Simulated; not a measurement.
Run report: Ni₂Si₄Cl, single-point calculation

The run: single-point calculation of Ni₂Si₄Cl (slab, 7 atoms in the cell). Method and program: DFT PBE+D3(BJ), scalar-relativistic, plane waves, PAW, PAW set soft_1, no spin polarisation.

The structure derives from an entry of the Crystallography Open Database. Figures and captions count atoms from 1; the log counts them from 0 in places.

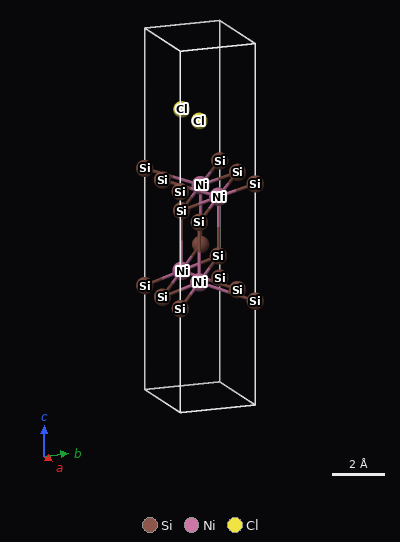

**Figure 1.** The input geometry (ball-and-stick view of the 2 × 1 repeat of the cell, with the vacuum cut short, seen slightly off an axis).

### Input file
```yaml
crystal:
  lattice:
    - [3.8050033461, 0.0, 0.0]
    - [-1.9025016731, 3.2952295592, 0.0]
    - [0.0, 0.0, 21.9577178808]
  atoms:
    - { symbol: Si, position: [0.0, 0.0, 0.1821682937] }
    - { symbol: Ni, position: [0.6666666667, 0.3333333333, 0.2175405058] }
    - { symbol: Si, position: [0.3333333333, 0.6666666667, 0.252912718] }
    - { symbol: Si, position: [0.6666666667, 0.3333333333, 0.3239192411] }
    - { symbol: Ni, position: [0.3333333333, 0.6666666667, 0.3579573807] }
    - { symbol: Si, position: [0.0, 0.0, 0.3897362161] }
    - { symbol: Cl, position: [0.6666666667, 0.3333333333, 0.5035913997] }
basis:
  ecutwfc: 420
kpoints:
  mp_grid: { grid: [9, 9, 1] }
hamiltonian:
  xc: pbe
  pseudopotentials: { kind: paw, paw: { folder: soft_1 } }
  dispersion: d3bj
scf:
  occupations: { method: gaussian, width: 0.1 }
output:
  forces: true
  eigenvalues: true
  write_density: true
  write_potential: true
  elf: true
  volumetric_format: npy
efield:
  axis: 3
  dipole_correction: true
  ramp_width: 0.04
```

Machine: 1 thread of Arm Neoverse V1, 24 GiB of memory available, shared host.

Run as:
```bash
dft run input.yaml --threads 1 --pin off --max-ram 3072MiB --backend cpu --events-out ev --progress --plain --runs-dir out
```

### The program's output
```
Engine: dft, aarch64-unknown-linux-gnu
Pseudopotentials: kind: paw
Pseudopotential: Si, paw, valence charge 4, recommended cutoff 420 eV (normal), [file]
Pseudopotential: Ni, paw, valence charge 18, recommended cutoff 420 eV (normal), [file]
Pseudopotential: Cl, paw, valence charge 7, recommended cutoff 420 eV (normal), [file]
Functional definition: PBE
  parameter kappa = 0.804
  parameter beta = 0.06672455060314922
  exchange = pbe_x(kappa = kappa, mu = beta*pi^2/3)
  correlation = pbe_c(beta = beta)
Crystal: 7 atoms, lattice volume = 275.314 Å³
Basis set: ecut = 420 eV, 5413 PW (Γ), exchange–correlation on 54×54×300 points (8 copies of the dense FFT grid, shifted against one another)
Bands: 37, of which v1, the nominal top of the filled ones, is band 30 counted from 1 (29 counted from 0)
Symmetry: 6 space group operations
Space group: P3m1 (ITA 156), of the structure as read, at distance tolerance 6.5e-5 Å
k-points: 12 of 81 (time reversal used)
Non-local potential: Si, projectors of the file, l = 0: 2, l = 1: 2, l = 2: 1
Non-local potential: Ni, projectors of the file, l = 0: 3, l = 1: 2, l = 2: 3, l = 3: 1
Non-local potential: Cl, projectors of the file, l = 0: 2, l = 1: 2, l = 2: 1
PAW form: soft (Blöchl's): semilocal exchange-correlation on the pseudo side does not see the compensation charge
PAW one-centre angular grid: Si, 110 points (default); XC on 64 Gauss nodes
PAW one-centre angular grid: Ni, 590 points (default); XC on 64 Gauss nodes
PAW one-centre angular grid: Cl, 110 points (default); XC on 64 Gauss nodes
Initial wavefunctions: pseudopotential atomic-orbital guess
Functional: x = pbe(κ = 0.804, μ = 0.2195149727645171), c = pbe(β = 0.06672455060314922)
SCF iter   1: F=—  HF=-15307.332334 eV  |F-HF|=—  |Δ(HF+E_count)|=         —  Δρ=6.23e-2  dr2=1.76e1  ethr=3.10e-3  p=-0.000 e·Å  D=-1.49e-7 V/Å  ΔV_dip=0.00 eV  dr2_dipole=3.46e0  V_vac-E_F(+/−)=7.81/7.81 eV  ⟨swp⟩=11.6  Hψ=2665  notcnv=0  defer=1
efield: sawtooth ramp at fractional position 0.8229 (placed from the atoms, in the widest stretch of the axis that holds none; the zero of the levels goes with the place), width 0.0400; the density the first Hamiltonian is built on has a dipole p = -0.000 e·Å; the dipole correction subtracts the counter field D = -1.49e-7 V/Å, which shifts the + side's vacuum level by +0.00 eV against the − side's; the planar-averaged density in the ramp window peaks in size at 4.5e-6 e/Å³
preconditioner: auto → LDOS  [insulator: Δε(μ)=0.214 eV  Ē_g=7.805 eV  σ=0.100 eV  W_gap=0.55  n_scr=56 (ndim 8)  ℏωp=14.7 eV  f_vac=0.532  D(μ)=1.84/eV (n_scr^D=6)  ε∞_Penn≈4.5  β→1.0]
SCF iter   2: F=—  HF=-15328.077798 eV  |F-HF|=—  |Δ(HF+E_count)|=    2.07e1  Δρ=3.86e-1  dr2=3.20e2  ethr=3.10e-3  p=-0.251 e·Å  D=-1.65e-1 V/Å  ΔV_dip=3.62 eV  dr2_dipole=2.49e0  V_vac-E_F(+/−)=6.16/2.54 eV  ⟨swp⟩=5.9  Hψ=1442  notcnv=0  defer=30  recentre
SCF iter   3: F=—  HF=-15305.669353 eV  |F-HF|=—  |Δ(HF+E_count)|=    2.24e1  Δρ=4.78e-2  dr2=7.61e0  ethr=3.10e-3  p=-0.126 e·Å  D=-8.26e-2 V/Å  ΔV_dip=1.81 eV  dr2_dipole=7.60e-2  V_vac-E_F(+/−)=8.21/6.40 eV  ⟨swp⟩=4.8  Hψ=1447  notcnv=0  defer=22
SCF iter   4: F=—  HF=-15304.650578 eV  |F-HF|=—  |Δ(HF+E_count)|=    1.02e0  Δρ=2.50e-2  dr2=2.35e0  ethr=3.10e-3  p=-0.224 e·Å  D=-1.47e-1 V/Å  ΔV_dip=3.23 eV  dr2_dipole=2.37e-1  V_vac-E_F(+/−)=8.26/5.03 eV  ⟨swp⟩=3.7  Hψ=825  notcnv=0  defer=23
SCF iter   5: F=—  HF=-15304.488485 eV  |F-HF|=—  |Δ(HF+E_count)|=   1.62e-1  Δρ=7.55e-3  dr2=4.19e-1  ethr=3.10e-3  p=-0.227 e·Å  D=-1.49e-1 V/Å  ΔV_dip=3.27 eV  dr2_dipole=1.77e-1  V_vac-E_F(+/−)=8.17/4.90 eV  ⟨swp⟩=2.4  Hψ=591  notcnv=0  defer=22
SCF iter   6: F=—  HF=-15304.477229 eV  |F-HF|=—  |Δ(HF+E_count)|=   1.13e-2  Δρ=1.99e-3  dr2=7.35e-2  ethr=7.10e-4  p=-0.237 e·Å  D=-1.55e-1 V/Å  ΔV_dip=3.41 eV  dr2_dipole=3.80e-2  V_vac-E_F(+/−)=8.20/4.78 eV  ⟨swp⟩=2.0  Hψ=570  notcnv=0  defer=22
SCF iter   7: F=—  HF=-15304.476789 eV  |F-HF|=—  |Δ(HF+E_count)|=   4.40e-4  Δρ=1.73e-3  dr2=4.31e-2  ethr=1.25e-4  p=-0.254 e·Å  D=-1.67e-1 V/Å  ΔV_dip=3.66 eV  dr2_dipole=1.69e-2  V_vac-E_F(+/−)=8.23/4.57 eV  ⟨swp⟩=1.9  Hψ=600  notcnv=0  defer=22
SCF iter   8: F=—  HF=-15304.475862 eV  |F-HF|=—  |Δ(HF+E_count)|=   9.27e-4  Δρ=8.65e-4  dr2=1.34e-2  ethr=7.30e-5  p=-0.253 e·Å  D=-1.66e-1 V/Å  ΔV_dip=3.65 eV  dr2_dipole=5.98e-3  V_vac-E_F(+/−)=8.23/4.58 eV  ⟨swp⟩=1.3  Hψ=485  notcnv=0  defer=22
SCF iter   9: F=—  HF=-15304.475476 eV  |F-HF|=—  |Δ(HF+E_count)|=   3.85e-4  Δρ=1.74e-4  dr2=2.21e-4  ethr=2.27e-5  p=-0.251 e·Å  D=-1.65e-1 V/Å  ΔV_dip=3.62 eV  dr2_dipole=6.38e-5  V_vac-E_F(+/−)=8.23/4.61 eV  ⟨swp⟩=1.3  Hψ=453  notcnv=0  defer=22
SCF iter  10: F=—  HF=-15304.475484 eV  |F-HF|=—  |Δ(HF+E_count)|=   7.60e-6  Δρ=1.07e-4  dr2=3.38e-5  ethr=3.75e-7  p=-0.251 e·Å  D=-1.65e-1 V/Å  ΔV_dip=3.62 eV  dr2_dipole=6.65e-6  V_vac-E_F(+/−)=8.22/4.61 eV  ⟨swp⟩=2.0  Hψ=653  notcnv=0  defer=22
SCF iter  11: F=—  HF=-15304.475452 eV  |F-HF|=—  |Δ(HF+E_count)|=   3.24e-5  Δρ=6.52e-5  dr2=8.32e-6  ethr=5.72e-8  p=-0.251 e·Å  D=-1.65e-1 V/Å  ΔV_dip=3.62 eV  dr2_dipole=1.09e-7  V_vac-E_F(+/−)=8.22/4.61 eV  ⟨swp⟩=2.0  Hψ=593  notcnv=0  defer=22
SCF iter  12: F=—  HF=-15304.475451 eV  |F-HF|=—  |Δ(HF+E_count)|=   7.70e-7  Δρ=1.79e-5  dr2=5.79e-7  ethr=1.41e-8  p=-0.251 e·Å  D=-1.65e-1 V/Å  ΔV_dip=3.62 eV  dr2_dipole=8.30e-10  V_vac-E_F(+/−)=8.22/4.61 eV  ⟨swp⟩=2.2  Hψ=602  notcnv=0  defer=22
SCF iter  13: F=-15304.475451 eV  HF=-15304.475451 eV  |F-HF|=4.87e-9  |Δ(HF+E_count)|=   3.83e-8  Δρ=2.56e-6  dr2=1.73e-8  ethr=1.69e-10  p=-0.251 e·Å  D=-1.65e-1 V/Å  ΔV_dip=3.62 eV  dr2_dipole=1.65e-9  V_vac-E_F(+/−)=8.23/4.61 eV  ⟨swp⟩=22.1  Hψ=4776  notcnv=0
SCF 1 converged in 13 iterations: F = -15304.475451 eV  dr2 = 1.73e-8
  greatest PAW one-centre occupation: 1.000 electrons in one spin orbital (limit 2), on the Ni atom at site 4 (counted from 0), in its partial waves of l = 1
```

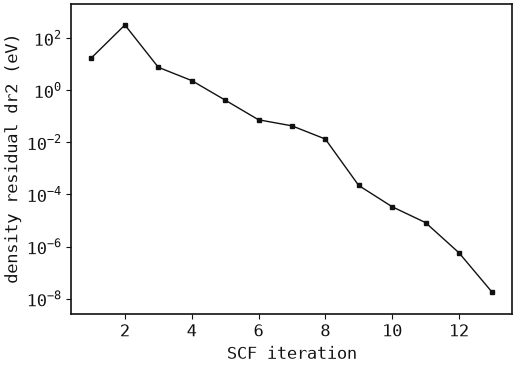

**Figure 2.** Convergence of the self-consistent field: density residual dr2 against the SCF iteration. The residual comes down, with one marked jump up, by a factor of about 20, at step 2.

```
WARN: The input density's exchange-correlation potential varies sharply where the density is thin. Do not read a vacuum level from v_tot or v_xc, or from such a field of the output density. On a cell that repeats whose density bears no net charge and no dipole along the vacuum's axis use v_es (v_loc + v_h of the components); under efield.dipole_correction with no amplitude use v_es + v_field, which holds any external_charges[].barrier, or the levels of the report's work_function block, which leave it out; under a non-zero efield.amplitude the vacuum is tilted and has no level; on a cell that repeats and bears such a dipole with no correction it is tilted too, and efield.dipole_correction with no amplitude gives each side of its ramp a level where efield: is served; in a cell that repeats whose density bears a net charge (total_charge, or a fill off its count) it is curved and has none; of a slab under crystal.periodic whose density bears no net charge use v_es, which has a level on each side, short of where the two are joined; of another it falls or rises all the way out and has none; of a slab beside external_charges read slab_vacuum_level instead, which it has where they leave it neutral. The grid or the basis barely resolves most such structure, and the values can differ between equally converged runs; as a rule a tighter scf.convergence.dr2_threshold does not remove it. Where the density itself ripples (under the LDA too) a higher basis.ecutwfc lessens it. The files hold the spikes' plane waves up to the density's cutoff. Files: v_tot and the like, and their columns of v_z.tsv (output.write_potential); v_xc and the like, and their columns of v_comp_z.tsv (output.write_potential_components); where files of the output density stand in their place, no point of their own thin density is over the threshold below, and this is of outcome.potential() and, of a run that writes arrays (npy), the arrays of these names. Measured: with its Gaussian average of σ = 0.25 Å subtracted twice, the exchange-correlation potential is over 0.1 eV at 9 of the grid points where the equally averaged density (valence and model cores) is under 1e-3 e/Å³, and 0.193 eV at the most among them, at an averaged density of 3.8e-7 e/Å³. See output.write_potential in the manual, Limitations
SCF converged after 13 iterations
Free energy (F): -15304.475451 eV
Harris-Foulkes:  -15304.475451 eV  (|F-HF|=4.87e-9)
Internal energy: -15304.451833 eV  (E = F + TS)
E sigma→0 (E₀):  -15304.463642 eV
Entropy (-TS):   -0.023618 eV (-3.374 meV/atom)
Fermi energy:    -0.275265 eV
Dipole field:    D = -0.164874 V/Å  (p = -0.250852 e·Å, saw-weighted, corrected)
Work function:   Φ+ = 8.2254 eV   Φ− = 4.6052 eV
Levels:          The Fermi level and band energies are counted from a zero that moves with the ramp; work functions are not
--- Per-component energies (eV) ---
  E_band       = -1383.660276
  E_kinetic    = 999.619063
  E_local      = -49136.469524  (includes V_loc(G=0)·N_el)
  E_nonlocal   = -123.251424
  E_hartree    = 24341.070688
  E_xc         = -560.695613
  E_vxc        = -601.015707  (∫ρ·V_xc dr)
  E_paw        = -6012.714844  (= ΣΔE_a)
  E_vpaw       = -1198.370751  (= ΣTr[D̂ρ^β])
  E_aug_tail   = 0.002018  (compensation charges beyond the density's cutoff)
  E_efield     = 0.020679  (sawtooth field / dipole correction)
  E_vefield    = -6.297198  (∫n·V_field dr)
  E_ewald      = 15190.040660
  E_disp       = -2.073536  (pairwise vdW)
  E_smearing   = -0.023618  (= −TS)
  E_closure    = 0.000000  (closes the sum)
  Σ components = -15304.475451   (vs F -15304.475451, Δ=0.00e0)
--- Forces (eV/Å), atoms counted from 1 ---
  atom   1  Si     0.00000000     0.00000000     0.60242798
  atom   2  Ni     0.00000000     0.00000000    -0.35032960
  atom   3  Si     0.00000000     0.00000000    -0.37174684
  atom   4  Si    -0.00000000    -0.00000000     0.16941163
  atom   5  Ni    -0.00000000    -0.00000000    -0.66499788
  atom   6  Si    -0.00000000    -0.00000000     1.73230998
  atom   7  Cl     0.00000000    -0.00000000    -1.11707057
  max |Σ_I F_I| component: 4.70e-6 eV/Å
--- Band table (eV; the first three rows and the last of 12) ---
  k-point 0: bands = ["-104.2487", "-104.2157", "-64.6822", "-64.6822", "-64.6757", "-64.6757", "-64.5821", "-64.5026", "-13.2006", "-12.9720", "-11.0861", "-7.6610", "-4.7853", "-4.7853", "-4.5313", "-4.5313", "-4.2540", "-3.5618", "-3.1083", "-3.1083", "-2.8913", "-2.8913", "-2.2726", "-0.7470", "-0.1952", "-0.1952", "-0.0505", "-0.0505", "1.2513", "1.6826", "1.6826", "1.7845", "2.2793", "2.6010", "2.6010", "2.8058", "2.8058"]
  k-point 1: bands = ["-104.2487", "-104.2157", "-64.6823", "-64.6822", "-64.6758", "-64.6757", "-64.5821", "-64.5026", "-13.1132", "-12.8665", "-10.9262", "-7.5830", "-5.2576", "-4.7626", "-4.7066", "-4.4372", "-3.9844", "-3.5562", "-3.1797", "-3.1727", "-2.8692", "-2.8388", "-2.3590", "-1.0432", "-0.7394", "-0.5567", "-0.3825", "-0.2235", "0.5739", "1.1442", "1.1609", "1.4705", "2.2831", "2.5900", "3.4547", "3.7545", "3.9741"]
  k-point 2: bands = ["-104.2487", "-104.2157", "-64.6825", "-64.6823", "-64.6761", "-64.6758", "-64.5821", "-64.5026", "-12.9856", "-12.4336", "-10.4549", "-7.4344", "-6.1640", "-5.1527", "-4.6892", "-4.1813", "-3.9771", "-3.5864", "-3.2803", "-3.1506", "-2.9006", "-2.8463", "-2.4682", "-1.8506", "-1.3539", "-1.3391", "-0.8988", "-0.4363", "-0.3757", "0.0570", "0.6908", "1.3299", "2.2984", "3.3560", "3.3779", "4.2095", "4.5196"]
  k-point 11: bands = ["-104.2487", "-104.2156", "-64.6828", "-64.6828", "-64.6763", "-64.6763", "-64.5820", "-64.5025", "-12.7737", "-9.3243", "-9.2503", "-8.6238", "-7.9216", "-5.9262", "-5.8584", "-5.0878", "-4.1324", "-4.0628", "-3.2827", "-3.2351", "-3.2328", "-2.9149", "-2.8070", "-2.6865", "-2.6069", "-1.5507", "-1.5067", "-1.1826", "-0.8046", "-0.5146", "-0.3970", "0.6411", "2.9805", "3.4117", "3.4820", "5.2688", "5.8902"]
```

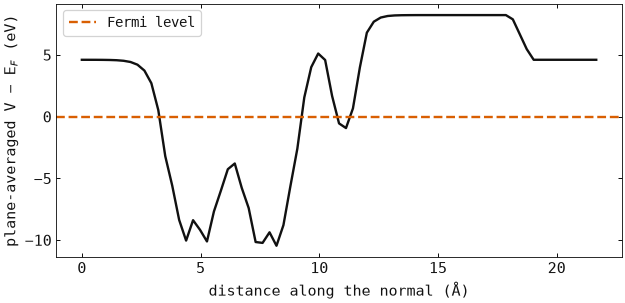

**Figure 3.** Plane average of the electrostatic potential energy of an electron across the cell, from the Fermi level. The vacuum level lies 8.23 eV above the Fermi level on the upper side and 4.61 eV on the lower.

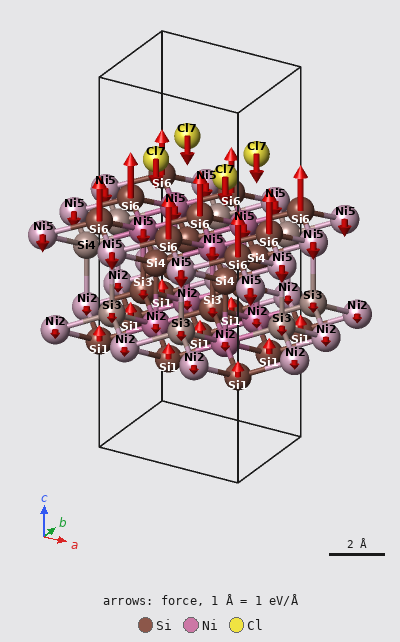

**Figure 4.** Forces on the atoms as red arrows (ball-and-stick view of the 2 × 2 repeat of the cell, with the vacuum cut short, seen slightly off an axis; neighbours outside the cell are drawn fainter; atoms are numbered from 1 in the order of the input). The largest act on Si6 (1.73 eV/Å); Cl7 (1.12 eV/Å); Ni5 (0.66 eV/Å); Si1 (0.60 eV/Å). The geometry is not a stationary point of this energy.

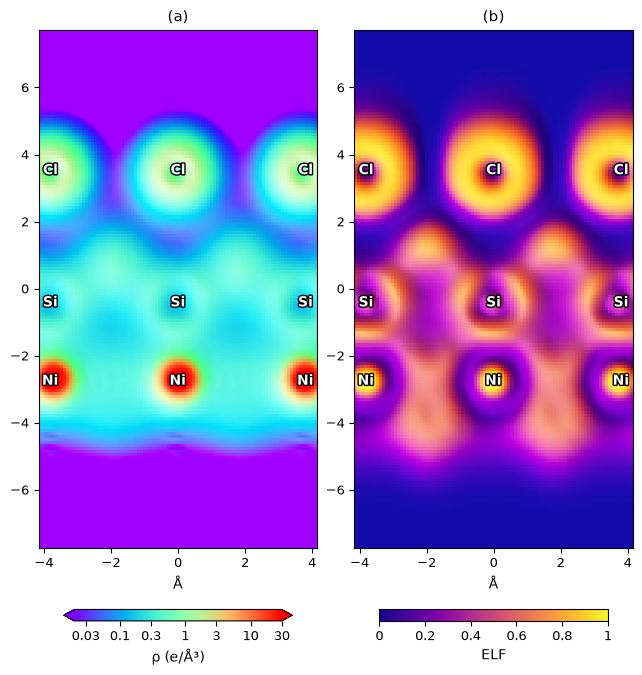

**Figure 5.** (a) valence charge density (pseudo); (b) electron localisation function on the (010) plane of the calculation cell, a cut from vacuum to vacuum. Atoms in the plane: Ni, Si and Cl. The density dies away to nearly zero in the vacuum. The strong features right at Ni lie inside the PAW spheres (semicore, d or f shells) and say nothing about bonding. In a PAW calculation such maps are meaningful between the atoms, not at the nuclei.

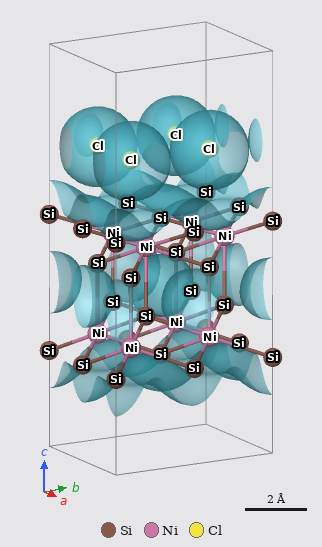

**Figure 6.** Isosurface of the valence charge density (pseudo) at 0.15 e/Å³ (cyan), seen slightly off an axis. Sticks mark near contacts. At this value the density is joined into sheets; it holds about 95 % of the electrons treated as valence (semicore included). It is pinched off along the Si–Cl (3.33 Å) contacts. On the grid the lowest density along these lines, outside the cores, is 0.48 e/Å³ (Si–Ni, 2.30 Å) and 0.09 e/Å³ (Si–Cl, 3.33 Å).

### Summary

| quantity | value |
| --- | --- |
| outcome | converged |
| electrons treated | 59 |
| free energy | −15304.4755 eV |
| work function, top face | 8.23 eV |
| work function, bottom face | 4.61 eV |
| Fermi energy | −0.275 eV |
| gap on the k-point mesh | none (metallic) |
| work function (upper face) | 8.23 eV |
| largest force (length of the vector) | 1.732 eV/Å |
| wall time | 21 s |
| peak memory | 0.46 GiB |

### Remarks

Warnings of the run: the exchange-correlation potential is rough where the density is thin. The run has no spin polarisation, so a magnetic state may lie lower.
